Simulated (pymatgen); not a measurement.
# Simulated X-ray powder pattern of TiO₂

Anatase (TiO₂) in the tetragonal space group I4₁/amd, with a = 3.784 Å and c = 9.515 Å. The X-ray powder pattern was calculated from the crystal structure from 0° to 90° for Co Kα₁ radiation (1.7890 Å) (kinematic theory, neutral, spherical atoms, B factors of 0.8 to 1.0 Å²). Lines under 1 % of the strongest are left out.

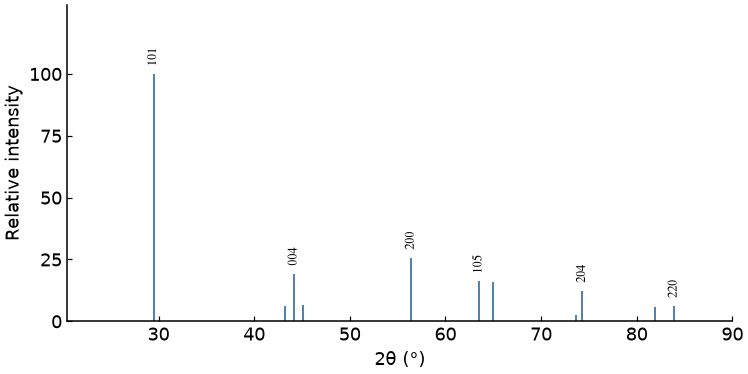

(101) dominates at 2θ = 29.47° (d = 3.516 Å). The next strongest, (200) at 56.42°, reaches 26 % of it. For every line h + k + l is even: the cell is body-centred, and the other reflections cancel.

Cost of the run (pymatgen, X-ray powder pattern, TiO2): 1.2 s of wall time on 1 thread of Arm Neoverse V2, shared host.
